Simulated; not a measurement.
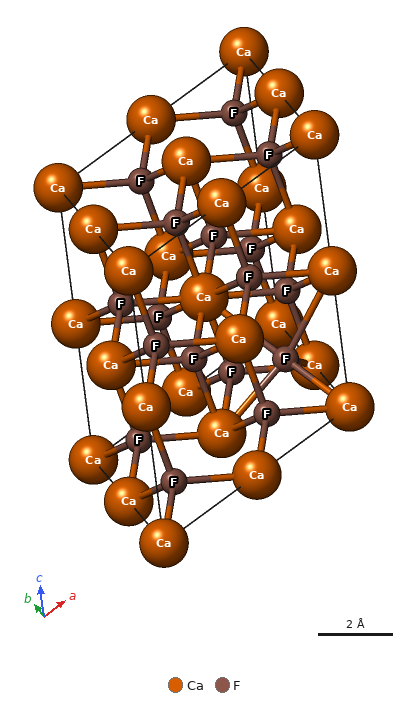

*The input geometry (ball-and-stick view of the cell of the calculation, seen slightly off an axis). An atom can appear more than once, as a periodic image.*

# Geometry relaxation, with input and output: Ca$_{8}$F$_{17}$ (part 1 of 3)

The run: geometry relaxation of Ca$_{8}$F$_{17}$ (defect cell, 25 atoms in the cell). Method and program: DFT PBEsol, scalar-relativistic, plane waves, PAW, PAW set soft_1, spin-polarised.

The structure derives from an entry of the Crystallography Open Database. It belongs to a series of runs on one base structure; here: end point B relaxed. Figures and captions count atoms from 1; the log counts them from 0 in places.

Output
```
Warning: [file] the record states the generating functional pbe (its physics header spells it `PBE`), which answers neither for hamiltonian.xc's functional nor for the pbesol family's — results may be inconsistent (PPs are generated against a specific XC)
Warning: [file] the record states the generating functional pbe (its physics header spells it `PBE`), which answers neither for hamiltonian.xc's functional nor for the pbesol family's — results may be inconsistent (PPs are generated against a specific XC)
Engine: dft, aarch64-unknown-linux-gnu
Pseudopotentials: kind: paw
Pseudopotential: Ca, paw, valence charge 10, recommended cutoff 420 eV (normal), [file]
Pseudopotential: F, paw, valence charge 7, recommended cutoff 420 eV (normal), [file]
Functional definition: PBEsol
  exchange = pbesol_x
  correlation = pbesol_c
Crystal: 25 atoms, lattice volume = 316.084 Å³
Basis set: ecut = 420 eV, 6183 PW (Γ), exchange–correlation on 108×108×108 points (8 copies of the dense FFT grid, shifted against one another)
Bands: 125, of which v1, the nominal top of the filled ones, is band 100 counted from 1 (99 counted from 0)
Symmetry: 1 space group operations
Space group: P1 (ITA 1), of the structure as read, at distance tolerance 6.8e-5 Å
Magnetic group: BNS 1.1 (UNI 1), of the structure as read, at distance tolerance 6.8e-5 Å
k-points: 8
Non-local potential: Ca, projectors of the file, l = 0: 3, l = 1: 2, l = 2: 2
Non-local potential: F, projectors of the file, l = 0: 2, l = 1: 2, l = 2: 1
PAW form: soft (Blöchl's): semilocal exchange-correlation on the pseudo side does not see the compensation charge
PAW frozen core: Ca, regenerated for the run's functional, and the local potential with it (the file was generated under x = pbe(κ = 0.804, μ = 0.2195149727645171), c = pbe(β = 0.06672455060314922))
PAW frozen core: F, regenerated for the run's functional, and the local potential with it (the file was generated under x = pbe(κ = 0.804, μ = 0.2195149727645171), c = pbe(β = 0.06672455060314922))
PAW one-centre angular grid: Ca, 110 points (default); XC on 64 Gauss nodes
PAW one-centre angular grid: F, 110 points (default); XC on 64 Gauss nodes
Initial density: superposition of atomic densities (chi_scale 0.1, normalization cell, long waves kept (reshape's long-wave potential 0.16 eV rms))
Starting moments: Σ|m| = 1 μB on 1 of 25 sites
Initial wavefunctions: pseudopotential atomic-orbital guess
Functional: x = pbesol(κ = 0.804, μ = 0.12345679012345678), c = pbesol(β = 0.046)
SCF iter   1: F=—  HF=-28031.715652 eV  |F-HF|=—  |Δ(HF+E_count)|=         —  Δρ=9.38e-2 (↑9.04e-2 ↓9.38e-2)  dr2=1.12e2  dr2_m=1.71e-1  M=1.000 μB ∫|m|=1.331 μB  β_m=0.30  ethr=3.10e-3  ⟨swp⟩=12.1  Hψ=11425  notcnv=0  defer=3
preconditioner: auto → Kerker (q_TF=auto, 2.526 Å⁻¹)  [metal: Δε(μ)=0.003 eV  Ē_g=15.402 eV  σ=0.050 eV  W_gap=0.03  n_scr=64 (ndim 8)  ℏωp=28.3 eV  f_vac=0.000  D(μ)=10.60/eV (n_scr^D=64)]
spin=Collinear: Kerker preconditioning applied to the charge; magnetization (m = ρ↑ − ρ↓) channel mixes plain (no charge-response kernel on spin).
SCF iter   2: F=—  HF=-28011.054909 eV  |F-HF|=—  |Δ(HF+E_count)|=    2.07e1  Δρ=3.90e-2 (↑3.47e-2 ↓3.90e-2)  dr2=2.34e1  dr2_m=3.23e-1  M=1.000 μB ∫|m|=1.086 μB  β_m=0.30  ethr=3.10e-3  ⟨swp⟩=4.6  Hψ=4253  notcnv=0  defer=280
preconditioner: auto → Resta (q_TF=auto, 2.526 Å⁻¹)  ε∞=3.9  [insulator: Δε(μ)=0.076 eV  Ē_g=16.711 eV  σ=0.050 eV  W_gap=0.72  n_scr=64 (ndim 8)  ℏωp=28.3 eV  f_vac=0.000  D(μ)=10.12/eV (n_scr^D=64)  ε∞_Penn≈3.9]
spin=Collinear: Resta preconditioning applied to the charge; magnetization (m = ρ↑ − ρ↓) channel mixes plain (no charge-response kernel on spin).
SCF iter   3: F=—  HF=-28005.163674 eV  |F-HF|=—  |Δ(HF+E_count)|=    5.89e0  Δρ=3.11e-2 (↑1.89e-2 ↓3.11e-2)  dr2=7.57e0  dr2_m=4.71e-1  M=1.000 μB ∫|m|=1.071 μB  β_m=0.30  ethr=3.10e-3  ⟨swp⟩=4.6  Hψ=4226  notcnv=0  defer=294
SCF iter   4: F=—  HF=-28003.436062 eV  |F-HF|=—  |Δ(HF+E_count)|=    1.73e0  Δρ=2.76e-2 (↑1.30e-2 ↓2.76e-2)  dr2=3.41e0  dr2_m=4.67e-1  M=1.000 μB ∫|m|=1.087 μB  β_m=0.30  ethr=3.10e-3  ⟨swp⟩=4.8  Hψ=3648  notcnv=0  defer=291
SCF iter   5: F=—  HF=-28002.675336 eV  |F-HF|=—  |Δ(HF+E_count)|=   7.61e-1  Δρ=2.06e-2 (↑9.48e-3 ↓2.06e-2)  dr2=1.09e0  dr2_m=2.42e-1  M=1.000 μB ∫|m|=1.073 μB  β_m=0.30  ethr=1.71e-3  ⟨swp⟩=4.6  Hψ=3947  notcnv=0  defer=294
SCF iter   6: F=—  HF=-28002.586521 eV  |F-HF|=—  |Δ(HF+E_count)|=   8.88e-2  Δρ=2.19e-2 (↑5.39e-3 ↓2.19e-2)  dr2=8.47e-1  dr2_m=3.88e-1  M=1.000 μB ∫|m|=1.067 μB  β_m=0.30  ethr=5.46e-4  ⟨swp⟩=2.8  Hψ=2886  notcnv=0  defer=294
SCF iter   7: F=—  HF=-28002.618854 eV  |F-HF|=—  |Δ(HF+E_count)|=   3.23e-2  Δρ=1.83e-2 (↑4.37e-3 ↓1.83e-2)  dr2=6.48e-1  dr2_m=2.15e-1  M=1.000 μB ∫|m|=1.080 μB  β_m=1.00  ethr=4.26e-4  ⟨swp⟩=2.6  Hψ=2572  notcnv=0  defer=294
SCF iter   8: F=—  HF=-28002.605905 eV  |F-HF|=—  |Δ(HF+E_count)|=   1.29e-2  Δρ=9.32e-3 (↑7.31e-3 ↓9.32e-3)  dr2=4.16e-1  dr2_m=3.42e-3  M=1.000 μB ∫|m|=1.087 μB  β_m=1.00  ethr=3.26e-4  ⟨swp⟩=2.4  Hψ=3567  notcnv=0  defer=294
SCF iter   9: F=—  HF=-28002.584473 eV  |F-HF|=—  |Δ(HF+E_count)|=   2.14e-2  Δρ=6.66e-3 (↑6.66e-3 ↓6.59e-3)  dr2=2.59e-1  dr2_m=1.43e-4  M=1.000 μB ∫|m|=1.084 μB  β_m=1.00  ethr=2.09e-4  ⟨swp⟩=2.6  Hψ=1834  notcnv=0  defer=294
SCF iter  10: F=—  HF=-28002.571325 eV  |F-HF|=—  |Δ(HF+E_count)|=   1.31e-2  Δρ=6.07e-3 (↑4.81e-3 ↓6.07e-3)  dr2=5.44e-3  dr2_m=8.35e-2  M=1.000 μB ∫|m|=1.070 μB  β_m=0.30  ethr=1.30e-4  ⟨swp⟩=2.5  Hψ=2146  notcnv=0  defer=294
SCF iter  11: F=—  HF=-28002.595227 eV  |F-HF|=—  |Δ(HF+E_count)|=   2.39e-2  Δρ=1.64e-2 (↑3.34e-3 ↓1.64e-2)  dr2=2.43e-1  dr2_m=2.82e-1  M=1.000 μB ∫|m|=1.073 μB  β_m=0.30  ethr=2.74e-6  ⟨swp⟩=2.0  Hψ=3439  notcnv=0  defer=294
SCF iter  12: F=—  HF=-28002.612780 eV  |F-HF|=—  |Δ(HF+E_count)|=   1.76e-2  Δρ=1.47e-2 (↑1.94e-3 ↓1.47e-2)  dr2=2.22e-1  dr2_m=1.98e-1  M=1.000 μB ∫|m|=1.072 μB  β_m=0.30  ethr=2.74e-6  ⟨swp⟩=2.0  Hψ=3252  notcnv=0  defer=294
SCF iter  13: F=—  HF=-28002.655006 eV  |F-HF|=—  |Δ(HF+E_count)|=   4.22e-2  Δρ=2.55e-2 (↑5.45e-4 ↓2.55e-2)  dr2=9.26e-1  dr2_m=4.67e-1  M=1.000 μB ∫|m|=1.092 μB  β_m=0.30  ethr=2.74e-6  ⟨swp⟩=2.0  Hψ=3514  notcnv=0  defer=294
SCF iter  14: F=—  HF=-28002.791504 eV  |F-HF|=—  |Δ(HF+E_count)|=   1.36e-1  Δρ=2.65e-2 (↑4.25e-3 ↓2.65e-2)  dr2=1.33e0  dr2_m=3.61e-1  M=1.000 μB ∫|m|=1.102 μB  β_m=0.30  ethr=2.74e-6  ⟨swp⟩=2.0  Hψ=3178  notcnv=0  defer=294
SCF iter  15: F=—  HF=-28002.902041 eV  |F-HF|=—  |Δ(HF+E_count)|=   1.11e-1  Δρ=2.40e-2 (↑7.99e-3 ↓2.40e-2)  dr2=1.45e0  dr2_m=1.90e-1  M=1.000 μB ∫|m|=1.096 μB  β_m=0.30  ethr=2.74e-6  ⟨swp⟩=2.0  Hψ=3477  notcnv=0  defer=294
Mixer restart at iter 15: flushing history
spin-set hold released at iteration 15 (site moments contracting): the magnetisation degrees of freedom join the quasi-Newton model from the next iteration; the mixer history was flushed
SCF iter  16: F=—  HF=-28002.630430 eV  |F-HF|=—  |Δ(HF+E_count)|=   2.72e-1  Δρ=1.03e-2 (↑5.35e-3 ↓1.03e-2)  dr2=2.09e-1  dr2_m=2.76e-2  M=1.000 μB ∫|m|=1.072 μB  β_m=0.35  ethr=2.74e-6  ⟨swp⟩=3.1  Hψ=4213  notcnv=0  defer=294
SCF iter  17: F=—  HF=-28002.621702 eV  |F-HF|=—  |Δ(HF+E_count)|=   8.73e-3  Δρ=2.26e-2 (↑3.03e-3 ↓2.26e-2)  dr2=6.95e-1  dr2_m=4.40e-1  M=1.000 μB ∫|m|=1.088 μB  β_m=0.35  ethr=2.74e-6  ⟨swp⟩=2.4  Hψ=3865  notcnv=0  defer=294  recentre
SCF iter  18: F=—  HF=-28002.635995 eV  |F-HF|=—  |Δ(HF+E_count)|=   1.43e-2  Δρ=1.54e-2 (↑3.35e-3 ↓1.54e-2)  dr2=4.85e-1  dr2_m=1.06e-1  M=1.000 μB ∫|m|=1.082 μB  β_m=0.31  ethr=2.74e-6  ⟨swp⟩=3.0  Hψ=3940  notcnv=0  defer=294
SCF iter  19: F=—  HF=-28002.655966 eV  |F-HF|=—  |Δ(HF+E_count)|=   2.00e-2  Δρ=2.53e-2 (↑5.31e-4 ↓2.53e-2)  dr2=8.34e-1  dr2_m=4.70e-1  M=1.000 μB ∫|m|=1.103 μB  β_m=0.29  ethr=2.74e-6  ⟨swp⟩=2.1  Hψ=3700  notcnv=0  defer=294
SCF iter  20: F=—  HF=-28002.624069 eV  |F-HF|=—  |Δ(HF+E_count)|=   3.19e-2  Δρ=1.37e-2 (↑8.33e-4 ↓1.37e-2)  dr2=2.37e-1  dr2_m=1.52e-1  M=1.000 μB ∫|m|=1.078 μB  β_m=0.06  ethr=2.74e-6  ⟨swp⟩=2.0  Hψ=3343  notcnv=0  defer=294
SCF iter  21: F=—  HF=-28002.629176 eV  |F-HF|=—  |Δ(HF+E_count)|=   5.11e-3  Δρ=1.31e-2 (↑7.36e-4 ↓1.31e-2)  dr2=2.18e-1  dr2_m=1.23e-1  M=1.000 μB ∫|m|=1.078 μB  β_m=0.14  ethr=2.74e-6  ⟨swp⟩=2.0  Hψ=3685  notcnv=0  defer=294
SCF iter  22: F=—  HF=-28002.634158 eV  |F-HF|=—  |Δ(HF+E_count)|=   4.98e-3  Δρ=1.68e-2 (↑8.55e-4 ↓1.68e-2)  dr2=4.36e-1  dr2_m=2.08e-1  M=1.000 μB ∫|m|=1.077 μB  β_m=0.26  ethr=2.74e-6  ⟨swp⟩=3.0  Hψ=3777  notcnv=0  defer=294
SCF iter  23: F=—  HF=-28002.622015 eV  |F-HF|=—  |Δ(HF+E_count)|=   1.21e-2  Δρ=3.88e-3 (↑3.69e-4 ↓3.88e-3)  dr2=1.99e-2  dr2_m=1.16e-2  M=1.000 μB ∫|m|=1.070 μB  β_m=0.43  ethr=2.74e-6  ⟨swp⟩=2.0  Hψ=3675  notcnv=0  defer=294
SCF iter  24: F=—  HF=-28002.622428 eV  |F-HF|=—  |Δ(HF+E_count)|=   4.12e-4  Δρ=4.11e-3 (↑2.20e-4 ↓4.11e-3)  dr2=2.30e-2  dr2_m=1.16e-2  M=1.000 μB ∫|m|=1.072 μB  β_m=0.43  ethr=2.74e-6  ⟨swp⟩=2.0  Hψ=2850  notcnv=0  defer=294
SCF iter  25: F=—  HF=-28002.622409 eV  |F-HF|=—  |Δ(HF+E_count)|=   1.87e-5  Δρ=3.42e-3 (↑1.83e-4 ↓3.42e-3)  dr2=1.48e-2  dr2_m=8.05e-3  M=1.000 μB ∫|m|=1.072 μB  β_m=0.23  ethr=2.74e-6  ⟨swp⟩=1.5  Hψ=2593  notcnv=0  defer=294
SCF iter  26: F=—  HF=-28002.626165 eV  |F-HF|=—  |Δ(HF+E_count)|=   3.76e-3  Δρ=7.94e-3 (↑5.09e-4 ↓7.94e-3)  dr2=9.18e-2  dr2_m=4.14e-2  M=1.000 μB ∫|m|=1.075 μB  β_m=0.86  ethr=2.74e-6  ⟨swp⟩=2.0  Hψ=3178  notcnv=0  defer=294  recentre
[...]
  greatest PAW one-centre occupation: 0.996 electrons in one spin orbital (limit 2), on the Ca atom at site 6 (counted from 0), in its partial waves of l = 0
relax step   1: F+E_penalty+E_count = -28002.62344496 eV  Δ(F+E_penalty+E_count) = +0.000e0 eV  max|allowed force component| = 3.407e0 eV/Å  Δτ_max = 0.0000 Å  (34 SCF iters, dr2 threshold 2.25e-5 eV, accepted)
Initial density: handed on by an earlier stage of this run
Starting moments: Σ|m| = 1 μB on 1 of 25 sites; this step starts from the density that it was given
Initial wavefunctions: those handed on with the density
preconditioner: auto → Resta (q_TF=auto, 2.526 Å⁻¹)  ε∞=3.4  [insulator: Δε(μ)=0.087 eV  Ē_g=18.110 eV  σ=0.050 eV  W_gap=0.78  n_scr=64 (ndim 8)  ℏωp=28.3 eV  f_vac=0.098  D(μ)=4.33/eV (n_scr^D=14)  ε∞_Penn≈3.4]
spin=Collinear: Resta preconditioning applied to the charge; magnetization (m = ρ↑ − ρ↓) channel mixes plain (no charge-response kernel on spin).
  greatest PAW one-centre occupation: 0.996 electrons in one spin orbital (limit 2), on the Ca atom at site 12 (counted from 0), in its partial waves of l = 0
relax step   2: F+E_penalty+E_count = -28003.41940191 eV  Δ(F+E_penalty+E_count) = -7.960e-1 eV  max|allowed force component| = 1.528e0 eV/Å  Δτ_max = 0.1408 Å  (9 SCF iters, dr2 threshold 1.00e-4 eV, accepted)
preconditioner: auto → Resta (q_TF=auto, 2.526 Å⁻¹)  ε∞=3.4  [insulator: Δε(μ)=0.408 eV  Ē_g=18.085 eV  σ=0.050 eV  W_gap=1.00  n_scr=64 (ndim 8)  ℏωp=28.3 eV  f_vac=0.096  D(μ)=0.00/eV (n_scr^D=0)  ε∞_Penn≈3.4]
spin=Collinear: Resta preconditioning applied to the charge; magnetization (m = ρ↑ − ρ↓) channel mixes plain (no charge-response kernel on spin).
relax step   3: F+E_penalty+E_count = -28003.59668359 eV  Δ(F+E_penalty+E_count) = -1.773e-1 eV  max|allowed force component| = 3.364e-1 eV/Å  Δτ_max = 0.2000 Å  (9 SCF iters, dr2 threshold 1.00e-4 eV, accepted)
preconditioner: auto → Kerker (q_TF=auto, 2.526 Å⁻¹)  [metal: Δε(μ)=0.010 eV  Ē_g=18.096 eV  σ=0.050 eV  W_gap=0.11  n_scr=64 (ndim 8)  ℏωp=28.3 eV  f_vac=0.097  D(μ)=15.81/eV (n_scr^D=136)]
spin=Collinear: Kerker preconditioning applied to the charge; magnetization (m = ρ↑ − ρ↓) channel mixes plain (no charge-response kernel on spin).
preconditioner: auto → Resta (q_TF=auto, 2.526 Å⁻¹)  ε∞=3.4  [insulator: Δε(μ)=0.124 eV  Ē_g=18.095 eV  σ=0.050 eV  W_gap=0.92  n_scr=64 (ndim 8)  ℏωp=28.3 eV  f_vac=0.097  D(μ)=1.29/eV (n_scr^D=0)  ε∞_Penn≈3.4]
spin=Collinear: Resta preconditioning applied to the charge; magnetization (m = ρ↑ − ρ↓) channel mixes plain (no charge-response kernel on spin).
  greatest PAW one-centre occupation: 0.996 electrons in one spin orbital (limit 2), on the Ca atom at site 9 (counted from 0), in its partial waves of l = 0
relax step   4: F+E_penalty+E_count = -28003.62175486 eV  Δ(F+E_penalty+E_count) = -2.507e-2 eV  max|allowed force component| = 3.651e-1 eV/Å  Δτ_max = 0.2000 Å  (13 SCF iters, dr2 threshold 7.07e-6 eV, accepted)
preconditioner: auto → Resta (q_TF=auto, 2.526 Å⁻¹)  ε∞=3.5  [insulator: Δε(μ)=0.964 eV  Ē_g=18.046 eV  σ=0.050 eV  W_gap=1.00  n_scr=64 (ndim 8)  ℏωp=28.3 eV  f_vac=0.095  D(μ)=0.00/eV (n_scr^D=0)  ε∞_Penn≈3.5]
spin=Collinear: Resta preconditioning applied to the charge; magnetization (m = ρ↑ − ρ↓) channel mixes plain (no charge-response kernel on spin).
relax step   5: F+E_penalty+E_count = -28003.60239306 eV  Δ(F+E_penalty+E_count) = +1.936e-2 eV  max|allowed force component| = 3.911e-1 eV/Å  Δτ_max = 0.2000 Å  (9 SCF iters, dr2 threshold 8.33e-6 eV, rejected (line search))
preconditioner: auto → Resta (q_TF=auto, 2.526 Å⁻¹)  ε∞=3.4  [insulator: Δε(μ)=0.058 eV  Ē_g=18.093 eV  σ=0.050 eV  W_gap=0.59  n_scr=64 (ndim 8)  ℏωp=28.3 eV  f_vac=0.096  D(μ)=8.83/eV (n_scr^D=58)  ε∞_Penn≈3.4]
spin=Collinear: Resta preconditioning applied to the charge; magnetization (m = ρ↑ − ρ↓) channel mixes plain (no charge-response kernel on spin).
relax step   6: F+E_penalty+E_count = -28003.68715937 eV  Δ(F+E_penalty+E_count) = -6.540e-2 eV  max|allowed force component| = 1.580e-1 eV/Å  Δτ_max = 0.1000 Å  (13 SCF iters, accepted)
preconditioner: auto → Resta (q_TF=auto, 2.526 Å⁻¹)  ε∞=3.4  [insulator: Δε(μ)=0.633 eV  Ē_g=18.092 eV  σ=0.050 eV  W_gap=1.00  n_scr=64 (ndim 8)  ℏωp=28.3 eV  f_vac=0.096  D(μ)=0.00/eV (n_scr^D=0)  ε∞_Penn≈3.4]
spin=Collinear: Resta preconditioning applied to the charge; magnetization (m = ρ↑ − ρ↓) channel mixes plain (no charge-response kernel on spin).
relax step   7: F+E_penalty+E_count = -28003.68656657 eV  Δ(F+E_penalty+E_count) = +5.928e-4 eV  max|allowed force component| = 1.316e-1 eV/Å  Δτ_max = 0.0786 Å  (9 SCF iters, dr2 threshold 4.67e-6 eV, rejected (line search))
preconditioner: auto → Resta (q_TF=auto, 2.526 Å⁻¹)  ε∞=3.4  [insulator: Δε(μ)=0.188 eV  Ē_g=18.109 eV  σ=0.050 eV  W_gap=0.99  n_scr=64 (ndim 8)  ℏωp=28.3 eV  f_vac=0.096  D(μ)=0.25/eV (n_scr^D=0)  ε∞_Penn≈3.4]
spin=Collinear: Resta preconditioning applied to the charge; magnetization (m = ρ↑ − ρ↓) channel mixes plain (no charge-response kernel on spin).
relax step   8: F+E_penalty+E_count = -28003.69910658 eV  Δ(F+E_penalty+E_count) = -1.195e-2 eV  max|allowed force component| = 3.249e-2 eV/Å  Δτ_max = 0.0383 Å  (11 SCF iters, accepted)
preconditioner: auto → Resta (q_TF=auto, 2.526 Å⁻¹)  ε∞=3.4  [insulator: Δε(μ)=0.291 eV  Ē_g=18.103 eV  σ=0.050 eV  W_gap=1.00  n_scr=64 (ndim 8)  ℏωp=28.3 eV  f_vac=0.096  D(μ)=0.00/eV (n_scr^D=0)  ε∞_Penn≈3.4]
spin=Collinear: Resta preconditioning applied to the charge; magnetization (m = ρ↑ − ρ↓) channel mixes plain (no charge-response kernel on spin).
relax step   9: F+E_penalty+E_count = -28003.69635768 eV  Δ(F+E_penalty+E_count) = +2.749e-3 eV  max|allowed force component| = 6.500e-2 eV/Å  Δτ_max = 0.0500 Å  (11 SCF iters, rejected (line search))
preconditioner: auto → Resta (q_TF=auto, 2.526 Å⁻¹)  ε∞=3.4  [insulator: Δε(μ)=0.294 eV  Ē_g=18.102 eV  σ=0.050 eV  W_gap=1.00  n_scr=64 (ndim 8)  ℏωp=28.3 eV  f_vac=0.096  D(μ)=0.00/eV (n_scr^D=0)  ε∞_Penn≈3.4]
spin=Collinear: Resta preconditioning applied to the charge; magnetization (m = ρ↑ − ρ↓) channel mixes plain (no charge-response kernel on spin).
relax step  10: F+E_penalty+E_count = -28003.70083818 eV  Δ(F+E_penalty+E_count) = -1.732e-3 eV  max|allowed force component| = 6.067e-3 eV/Å  Δτ_max = 0.0200 Å  (10 SCF iters, accepted)
```

The PBEsol relaxation behind this (25 atoms in its input) took 2.3 min of wall time on 4 threads of Arm Neoverse V2, with a peak memory of 1.3 GiB. Launch command: `dft run input.yaml --threads 4 --pin off --max-ram 10240MiB --backend cpu --events-out ev --progress --plain --runs-dir out`. The host was shared, and the program was a development build.
